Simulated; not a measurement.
Geometry relaxation, with input and output: LaCd2Pd (part 1 of 2)

- system: LaCd2Pd (8 atoms in the cell)
- method: DFT, r2SCAN, plane waves, PAW, Ueff = 1 eV on La f, no spin polarisation

The structure derives from a Materials Project entry. Figures and captions count atoms from 1; the log counts them from 0 in places.

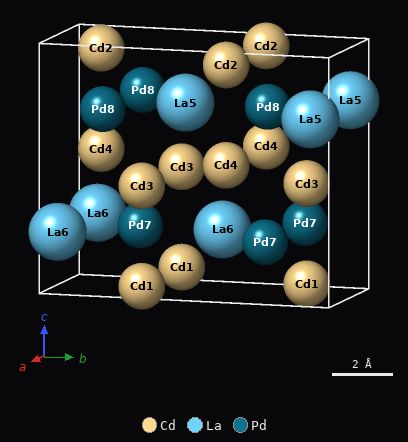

The structure as given in the input (spheres-only view of the cell 2 times as large as that of the calculation, set on its symmetry axes, seen slightly off an axis; atoms are numbered from 1 in the order of the input). An atom can appear more than once, as a periodic image.

Key numbers

| quantity | value |
| --- | --- |
| outcome | converged |
| space group (tolerance 0.01 Å) | Cmcm (63) |
| electrons treated | 138 |
| free energy | −59578.5017 eV |
| Fermi energy | 14.414 eV |
| gap on the k-point mesh | none (metallic) |
| pressure | −0.01 GPa |
| final volume | 186.20 Å³ |
| largest force (length of the vector) at the end | 0.003 eV/Å |
| final cell | a = 5.529 Å, b = 5.529 Å, c = 8.430 Å, α = 90.00°, β = 90.00°, γ = 133.75° |
| hardware | 8 threads of AMD EPYC (Zen 5), 32 GiB of memory available, shared host |
| wall time | 30 s (CPU time 3.8 min) |
| peak memory | 3.8 GiB |

Remarks

Settings chosen away from the usual ones: accuracy set to medium; basis.ecutrho_ratio set to 8; hamiltonian.hubbard set to {"sites": [{"species": "La", "l": "f", "u_eff": 1.0}], "double_counting": "fll"}; basis.ecutwfc removed.

The input
```yaml
crystal:
  lattice:
    - [2.18074456, -5.09325925, 0.0]
    - [2.18074456, 5.09325925, 0.0]
    - [0.0, 0.0, 8.46522526]
  atoms:
    - { symbol: Cd, position: [0.64549216, 0.35450784, 0.04936562] }
    - { symbol: Cd, position: [0.35450784, 0.64549216, 0.95063438] }
    - { symbol: Cd, position: [0.64549216, 0.35450784, 0.45063438] }
    - { symbol: Cd, position: [0.35450784, 0.64549216, 0.54936562] }
    - { symbol: La, position: [0.06392608, 0.93607392, 0.75] }
    - { symbol: La, position: [0.93607392, 0.06392608, 0.25] }
    - { symbol: Pd, position: [0.21986455, 0.78013545, 0.25] }
    - { symbol: Pd, position: [0.78013545, 0.21986455, 0.75] }
basis:
  ecutrho_ratio: 8
kpoints:
  mp_grid: { grid: [8, 8, 4] }
hamiltonian:
  xc: r2scan
  hubbard: { sites: [{ species: La, l: f, u_eff: 1.0 }], double_counting: fll }
scf:
  occupations: { method: gaussian, width: 0.05 }
output:
  forces: true
  eigenvalues: true
  stress: true
relax:
  adjacent_minimum: "off"
  f_tol: 0.005
  max_steps: 80
  cell: { stress_tol: 0.05 }
accuracy: medium
```

Run as:
```bash
dft run input.yaml --threads 8 --pin off --max-ram 14336MiB --backend cpu --events-out ev --progress --plain --runs-dir out
```

Log
```
Cd: projections on atomic orbitals take those of the free atom [Ar 3d10] 4s2 4p6 4d10 5s2, of charge +0.00 (hamiltonian.pseudopotentials.projection_atoms); the dataset's partial waves leave at most 1.3e-5 of an orbital's norm unspanned inside its sphere
La: projections on atomic orbitals take those of the free atom [Kr 4d10] 4f0 5s2 5p6 5d1 6s2, of charge +0.00 (hamiltonian.pseudopotentials.projection_atoms); the dataset's partial waves leave at most 1.9e-5 of an orbital's norm unspanned inside its sphere
Pd: projections on atomic orbitals take those of the free atom [Ar 3d10] 4s2 4p6 4d10, of charge +0.00 (hamiltonian.pseudopotentials.projection_atoms); the dataset's partial waves leave at most 1.0e-5 of an orbital's norm unspanned inside its sphere
Engine: dft, x86_64-unknown-linux-gnu
Pseudopotentials: kind: paw
Pseudopotential: Cd, paw, valence charge 20, recommended cutoff 500 eV (meta_gga), Cd.paw
Pseudopotential: La, paw, valence charge 11, recommended cutoff 500 eV (meta_gga), La.paw
Pseudopotential: Pd, paw, valence charge 18, recommended cutoff 500 eV (meta_gga), Pd.paw
Functional definition: r2SCAN
  parameter k0 = 0.174
  parameter k1 = 0.065
  parameter a1 = 4.9479
  exchange = r2scan_x(k0 = k0, k1 = k1, a1 = a1)
  correlation = r2scan_c
Crystal: 8 atoms, lattice volume = 188.048 Å³
Basis set: ecut = 500 eV, 4739 PW (Γ), exchange–correlation on 240×240×360 points (64 copies of the dense FFT grid, shifted against one another)
Bands: 83, of which v1, the nominal top of the filled ones, is band 69 counted from 1 (68 counted from 0)
Symmetry: 8 space group operations
Space group: Cmcm (ITA 63), of the structure as read, at distance tolerance 5.7e-5 Å
k-points: 63 of 256
Non-local potential: Cd, projectors of the file, l = 0: 3, l = 1: 2, l = 2: 2, l = 3: 1
Non-local potential: La, projectors of the file, l = 0: 3, l = 1: 2, l = 2: 2, l = 3: 3
Non-local potential: Pd, projectors of the file, l = 0: 2, l = 1: 2, l = 2: 2, l = 3: 1
PAW form: soft (Blöchl's): semilocal exchange-correlation on the pseudo side does not see the compensation charge
PAW frozen core: Cd, regenerated for the run's functional (the file was generated under x = pbe(κ = 0.804, μ = 0.2195149727645171), c = pbe(β = 0.06672455060314922))
PAW frozen core: La, regenerated for the run's functional (the file was generated under x = pbe(κ = 0.804, μ = 0.2195149727645171), c = pbe(β = 0.06672455060314922))
PAW frozen core: Pd, regenerated for the run's functional (the file was generated under x = pbe(κ = 0.804, μ = 0.2195149727645171), c = pbe(β = 0.06672455060314922))
PAW one-centre angular grid: Cd, 590 points (default); XC on 160 Gauss nodes
PAW one-centre angular grid: La, 974 points (default); XC on 160 Gauss nodes
PAW one-centre angular grid: Pd, 590 points (default); XC on 160 Gauss nodes
Initial density: superposition of atomic densities (chi_scale 0.1, normalization cell, long waves of neutral atoms under a Hubbard term (reshape's long-wave potential 0.00 eV rms, cloud 3.51 Å wide))
Initial wavefunctions: pseudopotential atomic-orbital guess
Functional: x = r2scan, c = r2scan; τ floored in thin density (d = 2e-4 eV/Å³)
SCF iter   1: F=—  HF=-59614.220845 eV  |F-HF|=—  |Δ(HF+E_count)|=         —  Δρ=4.40e-1  dr2=8.01e2  dr2_τ=1.86e1  ethr=3.10e-3  ⟨swp⟩=5.7  Hψ=16540  notcnv=0
preconditioner: auto → Kerker (q_TF=auto, 2.591 Å⁻¹)  [metal: Δε(μ)=0.003 eV  Ē_g=8.248 eV  σ=0.050 eV  W_gap=0.03  n_scr=58 (ndim 8)  ℏωp=25.1 eV  f_vac=0.000  D(μ)=25.38/eV (n_scr^D=402)]
SCF iter   2: F=—  HF=-59604.303279 eV  |F-HF|=—  |Δ(HF+E_count)|=    9.92e0  Δρ=2.19e-1  dr2=1.05e2  dr2_τ=3.08e1  ethr=3.10e-3  ⟨swp⟩=11.5  Hψ=25352  notcnv=0  defer=118
SCF iter   3: F=—  HF=-59587.869847 eV  |F-HF|=—  |Δ(HF+E_count)|=    1.64e1  Δρ=1.14e-1  dr2=3.43e1  dr2_τ=1.37e0  ethr=3.10e-3  ⟨swp⟩=4.1  Hψ=11644  notcnv=0  defer=458
SCF iter   4: F=—  HF=-59579.874054 eV  |F-HF|=—  |Δ(HF+E_count)|=    8.00e0  Δρ=3.62e-2  dr2=4.27e0  dr2_τ=1.13e-1  ethr=3.10e-3  ⟨swp⟩=4.0  Hψ=11212  notcnv=0  defer=470
SCF iter   5: F=—  HF=-59578.674306 eV  |F-HF|=—  |Δ(HF+E_count)|=    1.20e0  Δρ=1.46e-2  dr2=8.59e-1  dr2_τ=2.74e-2  ethr=3.09e-3  ⟨swp⟩=3.7  Hψ=9699  notcnv=0  defer=511
SCF iter   6: F=—  HF=-59578.584121 eV  |F-HF|=—  |Δ(HF+E_count)|=   9.02e-2  Δρ=9.26e-3  dr2=3.64e-1  dr2_τ=6.68e-3  ethr=6.23e-4  ⟨swp⟩=3.2  Hψ=5498  notcnv=0  defer=511
SCF iter   7: F=—  HF=-59578.512995 eV  |F-HF|=—  |Δ(HF+E_count)|=   7.11e-2  Δρ=4.30e-3  dr2=8.16e-2  dr2_τ=1.80e-3  ethr=2.64e-4  ⟨swp⟩=5.1  Hψ=8752  notcnv=0  defer=521
SCF iter   8: F=—  HF=-59578.498090 eV  |F-HF|=—  |Δ(HF+E_count)|=   1.49e-2  Δρ=1.39e-3  dr2=8.78e-3  dr2_τ=1.81e-4  ethr=5.91e-5  ⟨swp⟩=3.6  Hψ=9023  notcnv=0  defer=560
SCF iter   9: F=—  HF=-59578.496550 eV  |F-HF|=—  |Δ(HF+E_count)|=   1.54e-3  Δρ=5.78e-4  dr2=1.41e-3  dr2_τ=2.84e-5  ethr=6.36e-6  ⟨swp⟩=2.3  Hψ=7505  notcnv=0  defer=559
SCF iter  10: F=—  HF=-59578.496236 eV  |F-HF|=—  |Δ(HF+E_count)|=   3.13e-4  Δρ=4.56e-5  dr2=5.31e-6  dr2_τ=1.93e-7  ethr=1.02e-6  ⟨swp⟩=2.5  Hψ=7873  notcnv=0  defer=560
SCF iter  11: F=—  HF=-59578.496226 eV  |F-HF|=—  |Δ(HF+E_count)|=   9.94e-6  Δρ=1.21e-5  dr2=3.45e-7  dr2_τ=9.04e-9  ethr=3.85e-9  ⟨swp⟩=2.7  Hψ=8486  notcnv=0  defer=557
SCF iter  12: F=-59578.496227 eV  HF=-59578.496227 eV  |F-HF|=1.12e-8  |Δ(HF+E_count)|=   2.56e-7  Δρ=4.07e-6  dr2=5.12e-8  dr2_τ=7.49e-10  ethr=7.25e-11  ⟨swp⟩=14.9  Hψ=31404  notcnv=0
SCF 1 converged in 12 iterations: F = -59578.496227 eV  dr2 = 5.12e-8
  greatest PAW one-centre occupation: 1.003 electrons in one spin orbital (limit 2), on the Pd atom at site 7 (counted from 0), in its partial waves of l = 0
relax step   1: F+E_penalty+E_count = -59578.49622664 eV  Δ(F+E_penalty+E_count) = +0.000e0 eV  max|allowed force component| = 4.782e-2 eV/Å  Δτ_max = 0.0000 Å  P = -0.776 GPa  Ω = 188.048 Å³  (12 SCF iters, dr2 threshold 1.00e-7 eV, accepted)
Crystal: 8 atoms, lattice volume = 184.640 Å³
Basis set: ecut = 500 eV, 4643 PW (Γ), exchange–correlation on 240×240×360 points (64 copies of the dense FFT grid, shifted against one another)
Initial density: handed on by an earlier stage of this run
Initial wavefunctions: those handed on with the density
iter 1 solved again at ethr=4.03e-5 eV; its pass at ethr=3.10e-3 eV (dr2=5.56e-2 eV) is discarded
SCF iter   1: F=—  HF=-59578.414549 eV  |F-HF|=—  |Δ(HF+E_count)|=         —  Δρ=4.07e-3  dr2=5.63e-2  dr2_τ=7.05e-2  ethr=4.03e-5  ⟨swp⟩=1.5  Hψ=21937  notcnv=0
preconditioner: auto → Kerker (q_TF=auto, 2.599 Å⁻¹)  [metal: Δε(μ)=0.040 eV  Ē_g=9.785 eV  σ=0.050 eV  W_gap=0.42  n_scr=58 (ndim 8)  ℏωp=25.3 eV  f_vac=0.000  D(μ)=2.96/eV (n_scr^D=14)]
SCF iter   2: F=—  HF=-59578.501332 eV  |F-HF|=—  |Δ(HF+E_count)|=   8.68e-2  Δρ=1.89e-3  dr2=5.88e-3  dr2_τ=1.86e-3  ethr=4.03e-5  ⟨swp⟩=2.5  Hψ=9387  notcnv=0
SCF iter   3: F=—  HF=-59578.500943 eV  |F-HF|=—  |Δ(HF+E_count)|=   3.88e-4  Δρ=7.80e-4  dr2=2.26e-3  dr2_τ=5.64e-5  ethr=4.26e-6  ⟨swp⟩=2.2  Hψ=6053  notcnv=0
SCF iter   4: F=—  HF=-59578.500602 eV  |F-HF|=—  |Δ(HF+E_count)|=   3.41e-4  Δρ=2.39e-4  dr2=1.95e-4  dr2_τ=6.22e-6  ethr=1.64e-6  ⟨swp⟩=2.0  Hψ=6298  notcnv=0
SCF iter   5: F=—  HF=-59578.500577 eV  |F-HF|=—  |Δ(HF+E_count)|=   2.48e-5  Δρ=8.63e-5  dr2=2.41e-5  dr2_τ=1.38e-6  ethr=1.42e-7  ⟨swp⟩=2.0  Hψ=7557  notcnv=0
SCF iter   6: F=—  HF=-59578.500580 eV  |F-HF|=—  |Δ(HF+E_count)|=   2.11e-6  Δρ=3.15e-5  dr2=2.78e-6  dr2_τ=8.75e-8  ethr=1.74e-8  ⟨swp⟩=2.0  Hψ=7020  notcnv=0
SCF iter   7: F=-59578.500581 eV  HF=-59578.500580 eV  |F-HF|=6.15e-8  |Δ(HF+E_count)|=   8.97e-7  Δρ=8.47e-6  dr2=1.42e-7  dr2_τ=7.71e-9  ethr=5.80e-10  ⟨swp⟩=11.2  Hψ=28171  notcnv=0
SCF 2 converged in 7 iterations: F = -59578.500581 eV  dr2 = 1.42e-7
relax step   2: F+E_penalty+E_count = -59578.50058054 eV  Δ(F+E_penalty+E_count) = -4.354e-3 eV  max|allowed force component| = 3.332e-2 eV/Å  Δτ_max = 0.0070 Å  P = +0.657 GPa  Ω = 184.640 Å³  energy of the carried Pulay correction = +2.194e-3 eV  (7 SCF iters, dr2 threshold 8.00e-7 eV, accepted)
Crystal: 8 atoms, lattice volume = 186.196 Å³
Basis set: ecut = 500 eV, 4703 PW (Γ), exchange–correlation on 240×240×360 points (64 copies of the dense FFT grid, shifted against one another)
iter 1 solved again at ethr=7.48e-6 eV; its pass at ethr=3.10e-3 eV (dr2=1.03e-2 eV) is discarded
SCF iter   1: F=—  HF=-59578.487084 eV  |F-HF|=—  |Δ(HF+E_count)|=         —  Δρ=1.87e-3  dr2=1.18e-2  dr2_τ=1.12e-2  ethr=7.48e-6  ⟨swp⟩=2.3  Hψ=21700  notcnv=0
preconditioner: auto → Kerker (q_TF=auto, 2.595 Å⁻¹)  [metal: Δε(μ)=0.036 eV  Ē_g=9.811 eV  σ=0.050 eV  W_gap=0.35  n_scr=58 (ndim 8)  ℏωp=25.2 eV  f_vac=0.000  D(μ)=3.09/eV (n_scr^D=14)]
SCF iter   2: F=—  HF=-59578.502975 eV  |F-HF|=—  |Δ(HF+E_count)|=   1.59e-2  Δρ=8.72e-4  dr2=1.24e-3  dr2_τ=3.91e-4  ethr=7.48e-6  ⟨swp⟩=2.2  Hψ=8466  notcnv=0
SCF iter   3: F=—  HF=-59578.502876 eV  |F-HF|=—  |Δ(HF+E_count)|=   9.89e-5  Δρ=3.62e-4  dr2=4.76e-4  dr2_τ=1.16e-5  ethr=8.98e-7  ⟨swp⟩=2.1  Hψ=6047  notcnv=0
SCF iter   4: F=—  HF=-59578.502834 eV  |F-HF|=—  |Δ(HF+E_count)|=   4.22e-5  Δρ=1.11e-4  dr2=3.94e-5  dr2_τ=1.42e-6  ethr=3.45e-7  ⟨swp⟩=2.0  Hψ=6299  notcnv=0
SCF iter   5: F=—  HF=-59578.502828 eV  |F-HF|=—  |Δ(HF+E_count)|=   6.01e-6  Δρ=4.14e-5  dr2=5.03e-6  dr2_τ=3.18e-7  ethr=2.86e-8  ⟨swp⟩=2.0  Hψ=7558  notcnv=0
SCF iter   6: F=-59578.502828 eV  HF=-59578.502828 eV  |F-HF|=4.37e-8  |Δ(HF+E_count)|=   4.27e-7  Δρ=1.31e-5  dr2=5.15e-7  dr2_τ=1.64e-8  ethr=5.80e-10  ⟨swp⟩=10.4  Hψ=27638  notcnv=0
SCF 3 converged in 6 iterations: F = -59578.502828 eV  dr2 = 5.15e-7
relax step   3: F+E_penalty+E_count = -59578.50282806 eV  Δ(F+E_penalty+E_count) = -2.248e-3 eV  max|allowed force component| = 3.644e-3 eV/Å  Δτ_max = 0.0044 Å  P = -0.008 GPa  Ω = 186.196 Å³  energy of the carried Pulay correction = +1.188e-3 eV  (6 SCF iters, dr2 threshold 8.00e-7 eV, accepted)
Initial wavefunctions: pseudopotential atomic-orbital guess (no wavefunctions were taken with the density)
iter 1 solved again at ethr=6.44e-9 eV; its pass at ethr=3.10e-3 eV (dr2=8.89e-6 eV) is discarded
SCF iter   1: F=—  HF=-59578.501690 eV  |F-HF|=—  |Δ(HF+E_count)|=         —  Δρ=3.10e-5  dr2=7.00e-7  dr2_τ=1.93e-6  ethr=6.44e-9  ⟨swp⟩=3.8  Hψ=32780  notcnv=0
preconditioner: auto → Kerker (q_TF=auto, 2.595 Å⁻¹)  [metal: Δε(μ)=0.042 eV  Ē_g=9.792 eV  σ=0.050 eV  W_gap=0.41  n_scr=58 (ndim 8)  ℏωp=25.2 eV  f_vac=0.000  D(μ)=3.06/eV (n_scr^D=14)]
SCF iter   2: F=—  HF=-59578.501690 eV  |F-HF|=—  |Δ(HF+E_count)|=   5.41e-7  Δρ=1.76e-5  dr2=3.45e-7  dr2_τ=5.26e-8  ethr=5.07e-10  ⟨swp⟩=2.7  Hψ=8604  notcnv=0
SCF iter   3: F=—  HF=-59578.501691 eV  |F-HF|=—  |Δ(HF+E_count)|=   2.30e-7  Δρ=7.40e-6  dr2=2.00e-7  dr2_τ=1.33e-8  ethr=2.50e-10  ⟨swp⟩=2.0  Hψ=6720  notcnv=0
SCF iter   4: F=—  HF=-59578.501691 eV  |F-HF|=—  |Δ(HF+E_count)|=  4.29e-10  Δρ=2.81e-6  dr2=3.20e-8  dr2_τ=6.77e-10  ethr=1.45e-10  ⟨swp⟩=2.0  Hψ=6045  notcnv=0
SCF iter   5: F=—  HF=-59578.501691 eV  |F-HF|=—  |Δ(HF+E_count)|=   7.61e-9  Δρ=9.41e-7  dr2=8.91e-10  dr2_τ=1.99e-10  ethr=2.32e-11  ⟨swp⟩=2.0  Hψ=7951  notcnv=0
SCF iter   6: F=—  HF=-59578.501691 eV  |F-HF|=—  |Δ(HF+E_count)|=  5.82e-10  Δρ=2.94e-7  dr2=1.42e-10  dr2_τ=1.10e-11  ethr=1.00e-12  ⟨swp⟩=2.0  Hψ=8021  notcnv=0
SCF iter   7: F=-59578.501691 eV  HF=-59578.501691 eV  |F-HF|=2.18e-11  |Δ(HF+E_count)|=  1.60e-10  Δρ=9.63e-8  dr2=1.65e-11  dr2_τ=1.60e-12  ethr=1.00e-12  ⟨swp⟩=4.1  Hψ=18399  notcnv=0
SCF 4 converged in 7 iterations: F = -59578.501691 eV  dr2 = 1.65e-11
relax step   4: F+E_penalty+E_count = -59578.50169060 eV  Δ(F+E_penalty+E_count) = +1.137e-3 eV  max|allowed force component| = 3.288e-3 eV/Å  Δτ_max = 0.0000 Å  P = -0.012 GPa  Ω = 186.196 Å³  stress off target by 3.11e-2 GPa  SCF on the basis re-selected at this cell (its energy is not comparable with the rows above)  (7 SCF iters)
```

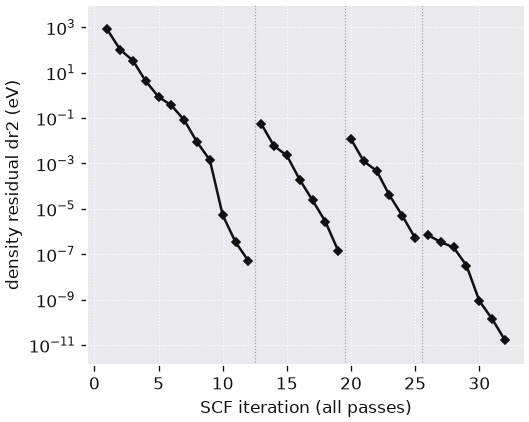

Convergence of the self-consistent field: density residual dr2 against the SCF iteration. The dotted lines part the SCF passes of the relaxation: geometry steps, rejected trials and re-solves on a re-selected basis. The passes take 12, 7, 6 and 7 iterations.
